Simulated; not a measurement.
# LaAg (Pm-3m): a soft mode frozen in

Which phase does LaAg (Pm-3m) fall into along its unstable mode, and how much energy does it gain?

Main program and level: unnamed code; DFT PBEsol, scalar-relativistic, plane waves, PAW; PAW set soft_1.

**1. The structure**

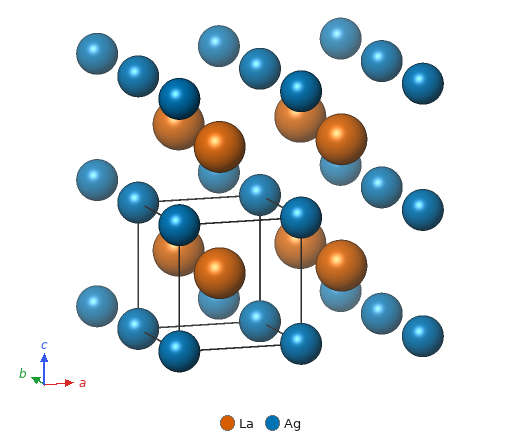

The cell as given, slightly off an axis (lanthanum orange, silver blue). 2×2×2 cells are drawn. Some periodic images of atoms are drawn too.

Coordinates:

```cif
data_structure
_symmetry_space_group_name_H-M 'P 1'
_symmetry_Int_Tables_number 1
_cell_length_a 3.7526
_cell_length_b 3.7526
_cell_length_c 3.7526
_cell_angle_alpha 90.000
_cell_angle_beta 90.000
_cell_angle_gamma 90.000
_cell_volume 52.84
loop_
_atom_site_label
_atom_site_type_symbol
_atom_site_fract_x
_atom_site_fract_y
_atom_site_fract_z
_atom_site_occupancy
La1 La 0.50000 0.50000 0.50000 1
Ag2 Ag 0.00000 0.00000 0.00000 1
```

**2. The dispersion**

The cell comes from relaxations at this level that are not shown. Stability and thermal properties need the whole zone. Linear response on a 4×4×4 q mesh gives force constants as far as a supercell of that size would.

input.yaml

```yaml
crystal:
  lattice:
    - [3.7526062995, 0.0, 0.0]
    - [0.0, 3.7526062995, 0.0]
    - [0.0, 0.0, 3.7526062995]
  atoms:
    - { symbol: La, position: [0.5, 0.5, 0.5] }
    - { symbol: Ag, position: [0.0, 0.0, 0.0] }
kpoints:
  mp_grid: { grid: [12, 12, 12] }
hamiltonian:
  xc: pbesol
  pseudopotentials: { kind: paw, paw: { folder: soft_1 }, xc_functional: pbe }
scf:
  occupations: { method: methfessel_paxton, width: 0.2 }
output:
  eigenvalues: true
phonons:
  method: dfpt
  qmesh: [4, 4, 4]
  temperatures: { t_max: 1000, t_step: 50 }
  qpath:
    path:
      - [[0.0, 0.0, 0.0], [0.0, 0.5, 0.0], [0.5, 0.5, 0.0], [0.0, 0.0, 0.0], [0.5, 0.5, 0.5], [0.0, 0.5, 0.0]]
      - [[0.5, 0.5, 0.5], [0.5, 0.5, 0.0]]
    npoints: 10
```

The run is started by

```
dft run input.yaml --threads 4 --pin off --max-ram 10240MiB --backend cpu --events-out ev --progress --plain --runs-dir out
```

Numbers of over 12 decimals in the logs are rounded to 6 here.

Log:

```text
Engine: dft, aarch64-unknown-linux-gnu
Pseudopotentials: kind: paw
Pseudopotential: La, paw, valence charge 11, recommended cutoff 420 eV (normal), soft_1/La.paw
Pseudopotential: Ag, paw, valence charge 19, recommended cutoff 420 eV (normal), soft_1/Ag.paw
Functional definition: PBEsol
  exchange = pbesol_x
  correlation = pbesol_c
Crystal: 2 atoms, lattice volume = 52.844 Å³
Basis set: ecut = 420 eV, 1021 PW (Γ), exchange–correlation on 54×54×54 points (8 copies of the dense FFT grid, shifted against one another)
Bands: 19, of which v1, the nominal top of the filled ones, is band 15 counted from 1 (14 counted from 0)
Symmetry: 48 space group operations
k-points: 84 of 1728
Non-local potential: La, projectors of the file, l = 0: 3, l = 1: 2, l = 2: 2, l = 3: 3
Non-local potential: Ag, projectors of the file, l = 0: 3, l = 1: 2, l = 2: 2, l = 3: 1
PAW form: soft (Blöchl's): semilocal exchange-correlation on the pseudo side does not see the compensation charge
PAW frozen core: La, regenerated for the run's functional, and the local potential with it (the file was generated under x = pbe(κ = 0.804, μ = 0.219515), c = pbe(β = 0.066725))
PAW frozen core: Ag, regenerated for the run's functional, and the local potential with it (the file was generated under x = pbe(κ = 0.804, μ = 0.219515), c = pbe(β = 0.066725))
PAW one-centre angular grid: La, 590 points (default); XC on 64 Gauss nodes
PAW one-centre angular grid: Ag, 590 points (default); XC on 64 Gauss nodes
Initial density: superposition of atomic densities (chi_scale 0.1, normalization cell, long waves kept (reshape's long-wave potential 0.00 eV rms))
Initial wavefunctions: pseudopotential atomic-orbital guess
Functional: x = pbesol(κ = 0.804, μ = 0.123457), c = pbesol(β = 0.046)
SCF iter   1: F=—  HF=-13689.247779 eV  |F-HF|=—  |Δ(HF+E_count)|=         —  Δρ=2.43e-1  dr2=5.18e1  ethr=3.10e-3  ⟨swp⟩=5.9  Hψ=21690  notcnv=0  defer=19
automatic band count: the SCF goes on with 23 bands, as 19 were too few: the levels above may hold too much charge
automatic band count: the SCF goes on with 31 bands, as 23 were too few: they end inside the smearing window of the response
preconditioner: auto → Kerker (q_TF=auto, 2.483 Å⁻¹)  [metal: Δε(μ)=0.003 eV  Ē_g=10.339 eV  σ=0.200 eV  W_gap=0.01  n_scr=18 (ndim 8)  ℏωp=22.8 eV  f_vac=0.000  D(μ)=4.92/eV (n_scr^D=80)]
SCF iter   2: F=—  HF=-13686.404333 eV  |F-HF|=—  |Δ(HF+E_count)|=    2.84e0  S|Δr|=    0.00e0  Δρ=1.35e-1  dr2=1.68e1  ethr=3.10e-3  ⟨swp⟩=2.2  Hψ=4969  notcnv=0  defer=275
SCF iter   3: F=—  HF=-13684.868654 eV  |F-HF|=—  |Δ(HF+E_count)|=    1.54e0  S|Δr|=    0.00e0  Δρ=6.24e-2  dr2=3.73e0  ethr=3.10e-3  ⟨swp⟩=2.0  Hψ=4307  notcnv=0  defer=283
SCF iter   4: F=—  HF=-13684.342727 eV  |F-HF|=—  |Δ(HF+E_count)|=   5.26e-1  S|Δr|=    0.00e0  Δρ=2.34e-2  dr2=4.28e-1  ethr=3.10e-3  ⟨swp⟩=2.3  Hψ=4159  notcnv=0  defer=292
SCF iter   5: F=—  HF=-13684.250203 eV  |F-HF|=—  |Δ(HF+E_count)|=   9.25e-2  S|Δr|=    0.00e0  Δρ=9.77e-3  dr2=7.32e-2  ethr=1.43e-3  ⟨swp⟩=2.0  Hψ=4013  notcnv=0  defer=316
SCF iter   6: F=—  HF=-13684.226451 eV  |F-HF|=—  |Δ(HF+E_count)|=   2.38e-2  S|Δr|=    0.00e0  Δρ=2.65e-3  dr2=4.33e-3  ethr=2.44e-4  ⟨swp⟩=2.0  Hψ=4033  notcnv=0  defer=318
SCF iter   7: F=—  HF=-13684.225335 eV  |F-HF|=—  |Δ(HF+E_count)|=   1.12e-3  S|Δr|=    0.00e0  Δρ=1.31e-3  dr2=1.54e-3  ethr=1.44e-5  ⟨swp⟩=2.0  Hψ=4086  notcnv=0  defer=318
SCF iter   8: F=—  HF=-13684.225040 eV  |F-HF|=—  |Δ(HF+E_count)|=   2.96e-4  S|Δr|=    0.00e0  Δρ=5.43e-4  dr2=2.95e-4  ethr=5.12e-6  ⟨swp⟩=1.2  Hψ=2343  notcnv=0  defer=318
SCF iter   9: F=—  HF=-13684.224967 eV  |F-HF|=—  |Δ(HF+E_count)|=   7.33e-5  S|Δr|=    0.00e0  Δρ=7.33e-5  dr2=2.90e-6  ethr=9.84e-7  ⟨swp⟩=2.5  Hψ=2902  notcnv=0  defer=318
SCF iter  10: F=—  HF=-13684.224963 eV  |F-HF|=—  |Δ(HF+E_count)|=   3.79e-6  S|Δr|=    0.00e0  Δρ=2.25e-5  dr2=4.75e-7  ethr=9.66e-9  ⟨swp⟩=2.0  Hψ=3451  notcnv=0  defer=318
SCF iter  11: F=—  HF=-13684.224963 eV  |F-HF|=—  |Δ(HF+E_count)|=   1.06e-7  S|Δr|=    0.00e0  Δρ=7.82e-6  dr2=5.71e-8  ethr=1.58e-9  ⟨swp⟩=1.6  Hψ=2478  notcnv=0  defer=318
SCF iter  12: F=—  HF=-13684.224963 eV  |F-HF|=—  |Δ(HF+E_count)|=   1.54e-8  S|Δr|=    0.00e0  Δρ=8.35e-7  dr2=4.90e-10  ethr=1.90e-10  ⟨swp⟩=2.2  Hψ=2910  notcnv=0  defer=318
SCF iter  13: F=-13684.224963 eV  HF=-13684.224963 eV  |F-HF|=5.46e-12  |Δ(HF+E_count)|=  2.13e-10  S|Δr|=    0.00e0  Δρ=1.10e-7  dr2=6.87e-12  ethr=1.00e-12  ⟨swp⟩=11.7  Hψ=14974  notcnv=0
SCF 1 converged in 13 iterations: F = -13684.224963 eV  dr2 = 6.87e-12
  greatest PAW one-centre occupation: 1.001 electrons in one spin orbital (limit 2), on the Ag atom at site 1 (counted from 0), in its partial waves of l = 0
Initial density: read from a saved state, or passed on in memory by an earlier SCF of this step, an earlier step, the calling program or the single point that the run made first
iter 1 solved again at ethr=2.47e-8 eV; its pass at ethr=3.10e-3 eV (dr2=7.40e-6 eV) is discarded
SCF iter   1: F=—  HF=-13684.224961 eV  |F-HF|=—  |Δ(HF+E_count)|=         —  Δρ=1.44e-7  dr2=5.93e-12  ethr=2.47e-8  ⟨swp⟩=3.9  Hψ=11563  notcnv=0
eigensolver tolerance schedule: the retry pair's looser diagonalisation over-reported the residual by 1249536.14 of it (diagonalisation noise at an unbounded share of the residual, at the tolerance the schedule requests for it); recorded, not acted on — ethr = c·dr2/N_el stays at c = 1.0e-1
preconditioner: auto → Kerker (q_TF=auto, 2.483 Å⁻¹)  [metal: Δε(μ)=0.011 eV  Ē_g=8.929 eV  σ=0.200 eV  W_gap=0.05  n_scr=18 (ndim 8)  ℏωp=22.8 eV  f_vac=0.000  D(μ)=1.97/eV (n_scr^D=18)]
SCF iter   2: F=—  HF=-13684.224963 eV  |F-HF|=—  |Δ(HF+E_count)|=   2.01e-6  S|Δr|=    0.00e0  Δρ=9.60e-8  dr2=3.35e-12  ethr=1.00e-12  ⟨swp⟩=6.1  Hψ=7114  notcnv=0
SCF iter   3: F=-13684.224963 eV  HF=-13684.224963 eV  |F-HF|=3.64e-12  |Δ(HF+E_count)|=  1.82e-12  S|Δr|=    0.00e0  Δρ=5.33e-8  dr2=9.64e-13  ethr=1.00e-12  ⟨swp⟩=1.0  Hψ=3544  notcnv=0
SCF 2 converged in 3 iterations: F = -13684.224963 eV  dr2 = 9.64e-13
phonons: the bands overlap, so this run is a metal and interpolates without the dipole-dipole term. If the crystal is really an insulator or semiconductor, its LO-TO splitting is missing
NSCF: frozen V_eff on 84 k-points
WARN: eigensolver did not converge (k=0): 1 band(s) unlocked after 20 sweeps at ethr=1.46e-12 eV (storage-precision floor; scheduled 1.00e-12 eV) (lowest unlocked band 30, counted from 0; max residual 1.46e-4 eV among the unlocked bands, 1.46e-4 eV over every band; other slots of this pass that fall short are told together in one closing line; warning suppressed until the next SCF loop or pass starts)
WARN: eigensolver did not converge in 2 slots of this pass, the one above among them; of largest residual over every band (k=0): 1 band(s) unlocked (lowest unlocked band 30, counted from 0; max residual 1.46e-4 eV among the unlocked bands, 1.46e-4 eV over every band); of lowest unlocked band (k=0): band 30
NSCF: frozen V_eff on 196 k-points
DFPT response loops at q = (0, 0, 0) (fractional): preconditioner auto → Kerker (q_TF=auto, 2.483 Å⁻¹) (partly filled bands, converged f_vac=0.000); β = 1.00, the filter's whole step (`scf.mixing.beta` (0.50) is not read by the response loops under this deck's `scf.mixing.preconditioner`; to damp them name `kerker` or `kerker_dos`, under which they read `scf.mixing.beta`, and type it under 1.00, their step now; both keys bind the ground state too); Broyden in place of MSR1
NSCF: frozen V_eff on 1176 k-points
DFPT response loops at q = (0, 0, 0.25) (fractional): mixed as the last ones told, above
NSCF: frozen V_eff on 686 k-points
DFPT response loops at q = (0, 0, -0.5) (fractional): mixed as the last ones told, above
NSCF: frozen V_eff on 2016 k-points
DFPT response loops at q = (0, 0.25, 0.25) (fractional): mixed as the last ones told, above
NSCF: frozen V_eff on 1176 k-points
DFPT response loops at q = (0, 0.25, -0.5) (fractional): mixed as the last ones told, above
NSCF: frozen V_eff on 686 k-points
DFPT response loops at q = (0, -0.5, -0.5) (fractional): mixed as the last ones told, above
NSCF: frozen V_eff on 1872 k-points
DFPT response loops at q = (0.25, 0.25, 0.25) (fractional): mixed as the last ones told, above
NSCF: frozen V_eff on 2016 k-points
DFPT response loops at q = (0.25, 0.25, -0.5) (fractional): mixed as the last ones told, above
NSCF: frozen V_eff on 1176 k-points
DFPT response loops at q = (0.25, -0.5, -0.5) (fractional): mixed as the last ones told, above
NSCF: frozen V_eff on 392 k-points
DFPT response loops at q = (-0.5, -0.5, -0.5) (fractional): mixed as the last ones told, above
SCF converged after 13 iterations
Stability not checked: this state was not tested for a lower state beside it, because cold or Methfessel-Paxton smearing, or corrected tetrahedra, fill the levels in a way that the test cannot read (fill_not_monotonic; see scf.lower_state_search)
Free energy (F): -13684.224963 eV
Harris-Foulkes:  -13684.224963 eV  (|F-HF|=5.46e-12)
Internal energy: -13684.227410 eV  (E = F + TS)
E sigma→0 (E₀):  -13684.225575 eV
Entropy (-TS):   0.002447 eV (1.224 meV/atom)
Fermi energy:    13.383075 eV
--- Per-component energies (eV) ---
  E_band       = -339.651831
  E_kinetic    = 653.409223
  E_local      = -3159.399839  (includes V_loc(G=0)·N_el)
  E_nonlocal   = 122.752240
  E_hartree    = 1481.991922
  E_xc         = -300.061808
  E_vxc        = -345.756589  (∫ρ·V_xc dr)
  E_paw        = -9216.412073  (= ΣΔE_a)
  E_vpaw       = -574.641166  (= ΣTr[D̂ρ^β])
  E_aug_tail   = 0.000362  (compensation charges beyond the density's cutoff)
  E_ewald      = -3266.999214
  E_core_change = 0.491776  (= ΣΔE_core)
  E_smearing   = 0.002447  (= −TS)
  E_closure    = -0.000000  (closes the sum)
  Σ components = -13684.224963   (vs F -13684.224963, Δ=0.00e0)
--- Band table (eV; the first three rows and the last of 84) ---
  k-point 0: bands = [... 11 lower, 8.6888, 8.6888, 8.6888, 13.5466, 13.5466, 14.9678, 14.9678, 14.9678, ... 12 higher]
  k-point 1: bands = [... 11 lower, 8.6871, 8.6871, 8.6924, 13.5262, 13.6065, 14.9269, 14.9658, 14.9658, ... 12 higher]
  k-point 2: bands = [... 11 lower, 8.6833, 8.6833, 8.7024, 13.4692, 13.7282, 14.8062, 14.9558, 14.9558, ... 12 higher]
  k-point 83: bands = [... 11 lower, 9.1010, 9.1010, 11.5995, 11.5995, 11.5995, 13.4475, 15.0191, 15.0191, ... 12 higher]
--- Phonons (Γ-DFPT): 2 representative perturbations + reference (Σ response iterations 6) ---
  ASR residual: 2.257e-5 → 0.000e0 eV/Å²; symmetrization residual: 3.629e-6 eV/Å²
  ASR residual per site (eV/Å²): 1.45e-5 2.26e-5
  Γ frequencies (cm⁻¹): 0.00 0.00 0.00 103.69 103.69 103.69
--- Phonons (arbitrary-q DFPT): 10 irreducible q on the 4×4×4 mesh ---
  q = [0.0000, 0.0000, 0.0000] (star 1, of the zone-centre solve; hermiticity 3.02e-6, symmetrization 2.93e-11): -0.00 -0.00 -0.00 103.69 103.69 103.69
  q = [0.0000, 0.0000, 0.2500] (star 6, 4 solved perturbations in 1848 linear systems a pass and spin channel, the states on 588 of 1728 k-point pairs; hermiticity 8.19e-6, symmetrization 6.72e-13): 36.07 36.07 60.27 96.90 96.90 97.51
  q = [0.0000, 0.0000, -0.5000] (star 3, 4 solved perturbations in 1078 linear systems a pass and spin channel, the states on 343 of 1728 k-point pairs; hermiticity 1.09e-13, symmetrization 4.13e-12): 64.70 64.70 70.80 79.50 79.50 99.52
  q = [0.0000, 0.2500, 0.2500] (star 12, 4 solved perturbations in 3108 linear systems a pass and spin channel, the states on 1008 of 1728 k-point pairs; hermiticity 3.66e-6, symmetrization 8.29e-13): 26.50 45.30 72.55 86.64 89.12 103.22
  q = [0.0000, 0.2500, -0.5000] (star 12, 6 solved perturbations on 588 of 1728 k-point pairs; hermiticity 1.54e-6, symmetrization 1.91e-13): 23.75 47.50 57.37 77.40 95.44 106.22
  q = [0.0000, -0.5000, -0.5000] (star 3, 4 solved perturbations in 1078 linear systems a pass and spin channel, the states on 343 of 1728 k-point pairs; hermiticity 4.72e-6, symmetrization 6.76e-13): -23.22 -23.22 53.36 75.33 107.14 107.14
  q = [0.2500, 0.2500, 0.2500] (star 8, 2 solved perturbations on 936 of 1728 k-point pairs; hermiticity 1.97e-6, symmetrization 4.85e-12): 43.39 43.39 55.70 91.94 94.80 94.80
  q = [0.2500, 0.2500, -0.5000] (star 12, 4 solved perturbations in 3108 linear systems a pass and spin channel, the states on 1008 of 1728 k-point pairs; hermiticity 1.47e-6, symmetrization 2.29e-12): 29.66 46.52 68.76 74.27 91.30 102.07
  q = [0.2500, -0.5000, -0.5000] (star 6, 4 solved perturbations in 1848 linear systems a pass and spin channel, the states on 588 of 1728 k-point pairs; hermiticity 4.18e-7, symmetrization 1.35e-12): 34.58 34.58 64.26 72.00 101.17 101.17
  q = [-0.5000, -0.5000, -0.5000] (star 1, 2 solved perturbations on 196 of 1728 k-point pairs; hermiticity 6.57e-14, symmetrization 2.93e-11): 64.76 64.76 64.76 95.70 95.70 95.70
  sum rule: each row above includes the acoustic sum rule's correction from the zone centre's row sums; it moved no ω² by more than (0.24 cm⁻¹)²
  mesh force constants: q→R imaginary residual 3.10e-18; ASR residual 2.257e-5 → 0.000e0 eV/Å²; symmetrization residual 2.220e-15 eV/Å²
  interpolated dispersion: 62 rows × 6 modes
  density of states and harmonic sums: on the 16×16×16 q-mesh, interpolated from the force constants of a 4×4×4 supercell (no non-analytic term)
  largest difference from the sums on the solved wave vectors: F 2.71e-2 eV, S 3.24e-5 and C_V 5.53e-6 eV/K
  zero-point energy: 0.025653 eV/cell   skipped modes (ω ≤ 0): 23, of them read as no rigid motion or as one in doubt: 20 (7.764e-2 modes/cell left out, lowest -23.22 cm⁻¹)   left out of the sums: 1.31e-2 of the cell's modes: C_V's classical limit lies that fraction below 3 k_B per atom; for a crystal, a wire or a layer, F and S can be off by more, and a phonons.interpolated_qmesh denser along its periods is the remedy for the sampling
```

Wall time 7.4 min (4 threads of Arm Neoverse V2, shared host); peak memory 3.2 GiB; 29 min of CPU time.

Reading the cycles: dr2 is the Hartree energy of the density residual (eV), the measure of convergence; HF is the Harris–Foulkes estimate of the energy, which meets the free energy F at convergence.

This step gave:

```
volume per atom                                         : 26.42 Å³
gap on the k-mesh                                       : 0 eV
sum-rule residual before enforcement                    : 2.26e-5 eV/Å²
lowest frequency on the path                            : -23.22 cm⁻¹
point group                                             : m-3m
highest frequency on the path or at a solved wavevector : 107.1 cm⁻¹
highest optical mode at the zone centre (no LO-TO term) : 103.7 cm⁻¹
lowest optical zone-centre mode                         : 103.7 cm⁻¹
lowest mode on the q mesh (acoustic modes at Γ apart)   : -23.22 cm⁻¹
```

Frequencies (cm⁻¹) solved at each irreducible wavevector; negative means imaginary. Frequencies by wavevector, by row:

```
q in reciprocal lattice units  star  mode 1  mode 2  mode 3  mode 4  mode 5  mode 6
                        0 0 0     1       0       0       0   103.7   103.7   103.7
                     0 0 0.25     6    36.1    36.1    60.3    96.9    96.9    97.5
                     0 0 -0.5     3    64.7    64.7    70.8    79.5    79.5    99.5
                  0 0.25 0.25    12    26.5    45.3    72.5    86.6    89.1   103.2
                  0 0.25 -0.5    12    23.8    47.5    57.4    77.4    95.4   106.2
                  0 -0.5 -0.5     3   -23.2   -23.2    53.4    75.3   107.1   107.1
               0.25 0.25 0.25     8    43.4    43.4    55.7    91.9    94.8    94.8
               0.25 0.25 -0.5    12    29.7    46.5    68.8    74.3    91.3   102.1
               0.25 -0.5 -0.5     6    34.6    34.6    64.3      72   101.2   101.2
               -0.5 -0.5 -0.5     1    64.8    64.8    64.8    95.7    95.7    95.7
```

Interpolated from a 4×4×4 q mesh. The phonon branches at the labelled points (cm⁻¹):

```
    point  branch 1  branch 2  branch 3  branch 4  branch 5  branch 6
        Γ         0         0         0       104       104       104
        X        65        65        71        80        80       100
        M       -23       -23        53        75       107       107
        Γ         0         0         0       104       104       104
        R        65        65        65        96        96        96
        X        65        65        71        80        80       100
jump to R        65        65        65        96        96        96
        M       -23       -23        53        75       107       107
```

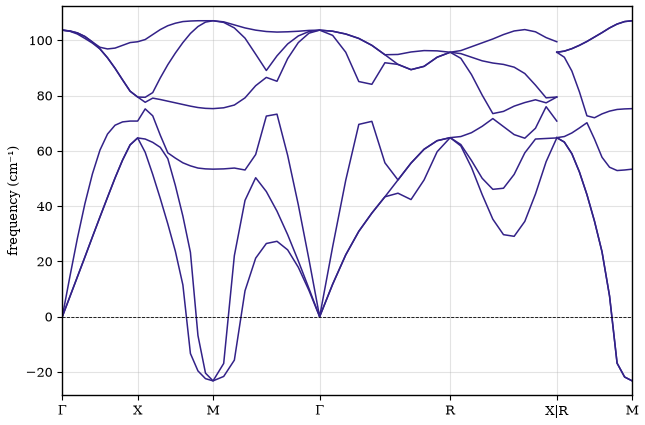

Phonon branches along the path.

Symmetry leaves 10 wavevectors to solve. The lowest mode among them, the acoustic zeros apart, lies at q = (0, -0.5, -0.5) and is imaginary, 23.2i cm⁻¹, so the energy falls along it.

**3. The mode frozen in, largest atomic shift 0 Å**

The mode followed lies at q = (0, -0.5, -0.5) with frequency 23.2i cm⁻¹ and is 2-fold degenerate, the softest among the wavevectors solved. At small amplitude the distorted cell has space group no. 10 by a symmetry search on the positions. The undistorted cell that holds it gives the zero of energy on the same k mesh.

System of this step: LaAg. The structure is cubic, space group Pm-3m (No. 221). Conventional cell: a = 3.753 Å, b = 3.753 Å, c = 3.753 Å, α = 90.00°, β = 90.00°, γ = 90.00°. La has 8 Ag at 3.25 Å nearest. Nearest to Ag lie 8 La at 3.25 Å. Farther neighbours are not listed.

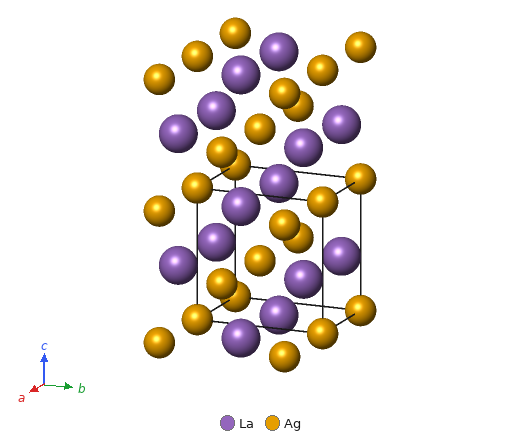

The cell of this step (lanthanum purple, silver orange). 2×1×2 cells are drawn. Some periodic images of atoms are drawn too.

input.yaml, the sections that differ from step 2:

```yaml
crystal:
  lattice:
    - [-3.7526062995, 0.0, 0.0]
    - [0.0, -3.7526062995, -3.7526062995]
    - [0.0, -3.7526062995, 3.7526062995]
  atoms:
    - { symbol: La, position: [0.5, 0.0, 0.5] }
    - { symbol: La, position: [0.5, 0.5, 0.0] }
    - { symbol: Ag, position: [0.0, 0.5, 0.5] }
    - { symbol: Ag, position: [0.0, 0.0, 0.0] }
kpoints:
  mp_grid: { grid: [12, 8, 8] }
output:
  forces: true
  stress: true
  eigenvalues: true
# hamiltonian, scf: as in step 2
# phonons: removed
```

Log:

```text
[...]
Crystal: 4 atoms, lattice volume = 105.689 Å³
Basis set: ecut = 420 eV, 2045 PW (Γ), exchange–correlation on 54×72×72 points (8 copies of the dense FFT grid, shifted against one another)
Bands: 36, of which v1, the nominal top of the filled ones, is band 30 counted from 1 (29 counted from 0)
Symmetry: 32 space group operations
[...]
k-points: 105 of 768
[...]
k-point 0: bands = [... 26 lower, 9.0886, 10.7172, 13.5457, 13.5466, 14.2439, 14.2439, 14.2640, 14.9516, ... 20 higher]
  k-point 1: bands = [... 26 lower, 9.0503, 10.7327, 13.5471, 13.5945, 13.7142, 14.2773, 14.6258, 14.9148, ... 20 higher]
  k-point 2: bands = [... 26 lower, 8.9411, 10.7324, 13.1784, 13.5594, 13.7375, 14.3574, 14.7109, 14.7144, ... 20 higher]
  k-point 104: bands = [... 26 lower, 10.7168, 10.7168, 14.2439, 14.2439, 14.2464, 14.2464, 14.2664, 14.2664, ... 20 higher]
[key lines of the parts left out:]
SCF converged after 11 iterations
Free energy (F): -27368.447066 eV
Fermi energy:    13.370296 eV
P = ⅓ Tr σ = -0.0033 GPa (-0.033 kbar)
```

Wall time 9.6 s (4 threads); peak memory 0.74 GiB; 37 s of CPU time.

Numbers from this step:

```yaml
pressure: -0.003307 GPa
energy_from_the_undistorted_cell: 0 meV/atom
```

The run ends at a pressure of 0.00 GPa.

[end of part 1 of 3]

[Logs are printed without paths, hosts, clocks, repeated set-up lines and the standing remarks that a program may print on its own settings, such as how far it seeks lower states.]

[Hosts, paths, dates, database ids (printed as entryN), source tags and the programs' standing remarks are cut or masked in the printed files.]
